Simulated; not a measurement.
# PtS2: a listed cell, distorted in several ways, part 2 of 2

A set of self-consistent runs on PtS2 under moves of single atoms, random distortions, further strains and shifts, swapped elements, distortions that keep the symmetry, other functionals, to map its energy surface near the listed cell.

DFT PBE, scalar-relativistic, plane waves, PAW. The steps go on from the part before.

### Step 6. One element swapped, cell strained: Pt → W, first probe

The COD entry's cell or inner coordinates are ideal or old and differ from later refinements, so a difference from it is no clean test against experiment.

The change: W takes all sites of Pt, and lengths are scaled by 1.045 as a first guess of the size; strain xx, yy, zz, yz, xz, xy = -3.3, -3.3, -4.8, +0.0, +0.0, +0.0 %; atoms moved by 0.15 Å root mean square, at most 0.18 Å.

File input.yaml:

```yaml
crystal:
  lattice:
    - [3.5820863563, 0.0, 0.0]
    - [-1.7910431781, 3.1021777831, 0.0]
    - [0.0, 0.0, 5.0151114653]
  atoms:
    - { symbol: W, position: [0.0, 0.0, 0.0] }
    - { symbol: S, position: [0.3333333333, 0.6666666667, 0.286459421] }
    - { symbol: S, position: [0.6666666667, 0.3333333333, 0.713540579] }
basis:
  ecutwfc: 420
kpoints:
  mp_grid: { grid: [6, 6, 4] }
hamiltonian:
  xc: pbe
scf:
  occupations: { method: gaussian, width: 0.1 }
output:
  forces: true
  stress: true
  eigenvalues: true
```

Started as:

```console
> dft run input.yaml --threads 1 --pin off --max-ram 1331MiB --backend cpu --events-out ev --progress --plain --runs-dir out
```

The program printed (excerpt; [...] marks lines left out):

```text
Warning: RAYON_NUM_THREADS=1 ignored (pool sized by the plan → 1); use --threads N
[...]
Pseudopotentials: kind: paw
Pseudopotential: W, paw, valence charge 14, recommended cutoff 420 eV (normal), W.paw
Pseudopotential: S, paw, valence charge 6, recommended cutoff 420 eV (normal), S.paw
Functional definition: PBE
[...]
Crystal: 3 atoms, lattice volume = 55.729 Å³
Basis set: ecut = 420 eV, 1079 PW (Γ), exchange–correlation on 48×48×72 points (8 copies of the dense FFT grid, shifted against one another)
Bands: 17, of which v1, the nominal top of the filled ones, is band 13 counted from 1 (12 counted from 0)
Symmetry: 12 space group operations
Space group: P-3m1 (ITA 164), of the structure as read, at distance tolerance 3.8e-5 Å
k-points: 24 of 144
[...]
SCF iter   1: F=—  HF=-12189.625294 eV  |F-HF|=—  |Δ(HF+E_count)|=         —  Δρ=7.27e-3  dr2=1.62e-2  ethr=1.77e-3  ⟨swp⟩=5.0  Hψ=2240  notcnv=0
[...]
SCF iter   6: F=-12189.621868 eV  HF=-12189.621868 eV  |F-HF|=6.58e-9  |Δ(HF+E_count)|=   4.00e-7  Δρ=6.64e-6  dr2=4.56e-8  ethr=3.85e-10  ⟨swp⟩=6.0  Hψ=1895  notcnv=0
[...]
SCF converged after 6 iterations
Free energy (F): -12189.621868 eV
[...]
E sigma→0 (E₀):  -12189.617488 eV
Entropy (-TS):   -0.008760 eV (-2.920 meV/atom)
Fermi energy:    11.147417 eV
[...]
--- Forces (eV/Å), atoms counted from 1 ---
  atom   1  W      0.00000000    -0.00000000     0.00000000
  atom   2  S      0.00000000    -0.00000000    -1.31971505
  atom   3  S     -0.00000000     0.00000000     1.31971505
[...]
--- Stress (GPa, compression-positive) ---
      -18.010055       0.000000      -0.000000
        0.000000     -18.010055       0.000000
       -0.000000       0.000000       1.270677
  P = ⅓ Tr σ = -11.5831 GPa (-115.831 kbar)
--- Band table (eV; the first three rows and the last of 24) ---
  k-point 0: bands = ["-63.8033", "-28.0402", "-28.0402", "-27.7916", "-3.8753", "-1.0826", "4.2839", "6.5438", "6.5438", "10.1002", "10.1002", "10.4262", "10.4262", "11.1603", "11.2785", "13.5752", "13.5752"]
[...]
```

It took 0.73 s on 1 thread of an x86-64 CPU, shared host; peak memory 0.37 GiB.

### Step 7. One element swapped, cell strained: Pt → W

Edit input.yaml of step 6 so:

```diff
@@ -12,3 +12,3 @@
 kpoints:
-  mp_grid: { grid: [6, 6, 4] }
+  mp_grid: { grid: [15, 15, 8] }
 hamiltonian:
```

Started as:

```console
> dft run input.yaml --threads 1 --pin off --max-ram 1331MiB --backend cpu --events-out ev --progress --plain --runs-dir out
```

The program printed (excerpt; [...] marks lines left out):

```text
Warning: RAYON_NUM_THREADS=1 ignored (pool sized by the plan → 1); use --threads N
[...]
[... 4 set-up lines as earlier in the session ...]
[...]
Crystal: 3 atoms, lattice volume = 55.729 Å³
Basis set: ecut = 420 eV, 1079 PW (Γ), exchange–correlation on 48×48×72 points (8 copies of the dense FFT grid, shifted against one another)
Bands: 17, of which v1, the nominal top of the filled ones, is band 13 counted from 1 (12 counted from 0)
[... 2 set-up lines as earlier in the session ...]
k-points: 192 of 1800
[...]
SCF iter   1: F=—  HF=-12189.632166 eV  |F-HF|=—  |Δ(HF+E_count)|=         —  Δρ=5.53e-3  dr2=1.06e-2  ethr=1.77e-3  ⟨swp⟩=5.0  Hψ=17945  notcnv=0
[...]
SCF iter   6: F=-12189.630056 eV  HF=-12189.630056 eV  |F-HF|=6.33e-9  |Δ(HF+E_count)|=   2.94e-7  Δρ=5.16e-6  dr2=2.73e-8  ethr=3.85e-10  ⟨swp⟩=6.0  Hψ=15061  notcnv=0
[...]
SCF converged after 6 iterations
Free energy (F): -12189.630056 eV
[...]
E sigma→0 (E₀):  -12189.624956 eV
Entropy (-TS):   -0.010199 eV (-3.400 meV/atom)
Fermi energy:    11.097403 eV
[...]
--- Forces (eV/Å), atoms counted from 1 ---
  atom   1  W      0.00000000     0.00000000     0.00000000
  atom   2  S      0.00000000    -0.00000000    -1.31586873
  atom   3  S     -0.00000000     0.00000000     1.31586873
[...]
--- Stress (GPa, compression-positive) ---
      -17.881711       0.000000      -0.000000
        0.000000     -17.881711       0.000000
        0.000000       0.000000       1.216155
  P = ⅓ Tr σ = -11.5158 GPa (-115.158 kbar)
--- Band table (eV; the first three rows and the last of 192) ---
  k-point 0: bands = ["-63.8080", "-28.0379", "-28.0379", "-27.8089", "-3.8719", "-1.0779", "4.2833", "6.5475", "6.5475", "10.1060", "10.1060", "10.4241", "10.4241", "11.1603", "11.2699", "13.5780", "13.5780"]
[...]
```

Wall time 3.5 s (1 thread of an x86-64 CPU, shared host); peak memory 0.48 GiB.

### Step 8. One atom moved

What differs from the listed cell: atom 1 (Pt) moved by 0.15 Å.

File input.yaml:

```yaml
crystal:
  lattice:
    - [3.5431994758, 0.0, 0.0]
    - [-1.7715997379, 3.0685007567, 0.0]
    - [0.0, 0.0, 5.0388]
  atoms:
    - { symbol: Pt, position: [-0.0252899574, -0.0431741787, -0.0137155672] }
    - { symbol: S, position: [0.3333333333, 0.6666666667, 0.25] }
    - { symbol: S, position: [0.6666666667, 0.3333333333, 0.75] }
basis:
  ecutwfc: 420
kpoints:
  mp_grid: { grid: [12, 12, 8] }
hamiltonian:
  xc: pbe
scf:
  occupations: { method: gaussian, width: 0.05 }
output:
  forces: true
  stress: true
  eigenvalues: true
  populations: true
```

Started as:

```console
> dft run input.yaml --threads 1 --pin off --max-ram 1331MiB --backend cpu --events-out ev --progress --plain --runs-dir out
```

The program printed (excerpt; [...] marks lines left out):

```text
Warning: RAYON_NUM_THREADS=1 ignored (pool sized by the plan → 1); use --threads N
[...]
[... 4 set-up lines as earlier in the session ...]
[...]
Crystal: 3 atoms, lattice volume = 54.783 Å³
Basis set: ecut = 420 eV, 1043 PW (Γ), exchange–correlation on 48×48×72 points (8 copies of the dense FFT grid, shifted against one another)
Bands: 19, of which v1, the nominal top of the filled ones, is band 15 counted from 1 (14 counted from 0)
[... 2 set-up lines as earlier in the session ...]
k-points: 580 of 1152 (time reversal used)
[...]
SCF converged after 7 iterations
Free energy (F): -14327.971492 eV
[...]
E sigma→0 (E₀):  -14327.971492 eV
Fermi energy:    11.303368 eV
[...]
--- Forces (eV/Å), atoms counted from 1 ---
  atom   1  Pt     0.20429923     2.22948641     1.26529838
  atom   2  S     -0.11098530    -0.82776203    -0.75548615
  atom   3  S     -0.09331246    -1.40170826    -0.50978508
[...]
--- Stress (GPa, compression-positive) ---
        3.662504       0.015271      -0.101464
        0.015270       6.137138       1.704961
       -0.101464       1.704961       1.658760
  P = ⅓ Tr σ = 3.8195 GPa (38.195 kbar)
--- Band table (eV; the first three rows and the last of 580) ---
  k-point 0: bands = ["-88.3956", "-42.6345", "-42.5963", "-42.5535", "-4.2023", "-1.3827", "4.0092", "4.5715", "4.6470", "7.1063", "7.1567", "8.7582", "10.1311", "10.2186", "11.0432", "12.8143", "12.9054", "15.6335", "16.3282"]
[...]
--- Löwdin populations: 3 sites ---
  site symbol       q [e]
     0     Pt     17.3348
     1      S      6.2520
     2      S      6.1796
  spilling = 0.007783 (of n_electrons = 30.000000)
```

Wall time 26 s (1 thread of an x86-64 CPU, shared host); peak memory 0.85 GiB.

Per atom:

```
atom  Löwdin electrons
 Pt1             17.33
  S2              6.25
  S3              6.18
```

The Löwdin counts miss 0.23 of the 30 electrons, which the atomic orbitals do not span, so they are no charges.

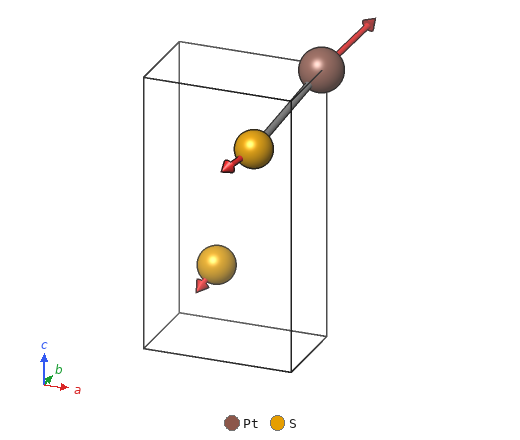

The distorted cell with the forces as red arrows; the longest stands for 2.57 eV/Å.

### Step 9. Random moves and strain, cell strained

What differs from the listed cell: strain xx, yy, zz, yz, xz, xy = +1.2, +0.6, +0.2, -0.4, -0.1, +0.1 %; atoms moved by 0.25 Å root mean square, at most 0.32 Å.

File input.yaml:

```yaml
crystal:
  lattice:
    - [3.5847966376, 0.0034014715, -0.0025156716]
    - [-1.7894525581, 3.0855178756, -0.0097580819]
    - [-0.003577548, -0.018089292, 5.050842732]
  atoms:
    - { symbol: Pt, position: [0.0618080654, 0.0148443828, 0.0300726363] }
    - { symbol: S, position: [0.3122311605, 0.6367562944, 0.2730352465] }
    - { symbol: S, position: [0.6259624036, 0.3484025817, 0.6968921172] }
basis:
  ecutwfc: 420
kpoints:
  mp_grid: { grid: [12, 12, 8] }
hamiltonian:
  xc: pbe
scf:
  occupations: { method: gaussian, width: 0.05 }
output:
  forces: true
  stress: true
  eigenvalues: true
```

Started as:

```console
> dft run input.yaml --threads 1 --pin off --max-ram 1331MiB --backend cpu --events-out ev --progress --plain --runs-dir out
```

The program printed (excerpt; [...] marks lines left out):

```text
Warning: RAYON_NUM_THREADS=1 ignored (pool sized by the plan → 1); use --threads N
[...]
[... 4 set-up lines as earlier in the session ...]
[...]
Crystal: 3 atoms, lattice volume = 55.897 Å³
Basis set: ecut = 420 eV, 1075 PW (Γ), exchange–correlation on 48×48×72 points (8 copies of the dense FFT grid, shifted against one another)
Bands: 19, of which v1, the nominal top of the filled ones, is band 15 counted from 1 (14 counted from 0)
[... 2 set-up lines as earlier in the session ...]
k-points: 580 of 1152 (time reversal used)
[...]
SCF iter   1: F=—  HF=-14326.973894 eV  |F-HF|=—  |Δ(HF+E_count)|=         —  Δρ=5.94e-3  dr2=2.34e-2  ethr=1.77e-3  ⟨swp⟩=5.1  Hψ=54053  notcnv=0
[...]
SCF iter   7: F=-14326.971659 eV  HF=-14326.971659 eV  |F-HF|=8.09e-9  |Δ(HF+E_count)|=   8.76e-8  Δρ=3.67e-6  dr2=9.77e-9  ethr=3.33e-10  ⟨swp⟩=4.7  Hψ=42475  notcnv=0
[...]
SCF converged after 7 iterations
Free energy (F): -14326.971659 eV
[...]
E sigma→0 (E₀):  -14326.970779 eV
Entropy (-TS):   -0.001759 eV (-0.586 meV/atom)
Fermi energy:    10.626228 eV
[...]
--- Forces (eV/Å), atoms counted from 1 ---
  atom   1  Pt    -1.93253526    -0.97199925    -2.28454285
  atom   2  S      1.23580105     0.67290003     0.07638787
  atom   3  S      0.69672432     0.29909373     2.20816133
[...]
--- Stress (GPa, compression-positive) ---
       -3.046700      -2.081389       1.418801
       -2.081391      -0.787301       1.596393
        1.418801       1.596393      -9.497183
  P = ⅓ Tr σ = -4.4437 GPa (-44.437 kbar)
--- Band table (eV; the first three rows and the last of 580) ---
  k-point 0: bands = ["-88.4135", "-42.7107", "-42.6580", "-42.4812", "-4.3067", "-1.4790", "3.7804", "4.8124", "5.3689", "7.0308", "7.0976", "7.9308", "10.2840", "10.4581", "10.7342", "11.6830", "11.7664", "14.7394", "15.8468"]
[...]
```

Run time: 19 s. Hardware: 1 thread of an x86-64 CPU, shared host; peak memory 0.84 GiB.

### Step 10. Results

This closing draws on all 2 parts.

| step | case | energy (meV/atom) | pressure (GPa) | largest force (eV/Å) | gap on the mesh (eV) |
| --- | --- | --- | --- | --- | --- |
| 2 | another functional, on a distorted cell: r2SCAN | n/a | 18.2 | 0.91 | 0.81 |
| 3 | a change within the space group | +0.0 | -8.0 | 0.55 | 0.43 |
| 4 | a change within the space group | -47.4 | -1.9 | 0.39 | 0.56 |
| 5 | a single atom displaced | +11.6 | -1.7 | 1.59 | 0.15 |
| 7 | one element swapped, cell strained: Pt → W | n/a | -11.5 | 1.32 | 0.00 |
| 8 | one atom moved | +25.8 | 3.8 | 2.57 | 0.45 |
| 9 | random moves and strain, cell strained | +359.4 | -4.4 | 3.15 | 0.00 |

Energies are counted from step 3, with the smearing taken to zero. Other atoms or functionals have another zero of energy (n/a). A gap of 0.00 means none on the mesh at this level.

What this shows: Among the distorted cells of the listed formula and level the largest force, 3.15 eV/Å, acts on Pt1 in step 9. Among the distorted cells of the listed formula and level the gap runs from none (metal) to 0.56 eV. Spin-orbit coupling is left out, which matters for the bands of Pt, W.

These are semilocal Kohn-Sham gaps, which aren't the measured quantity. Such gaps usually fall short of the measured ones.
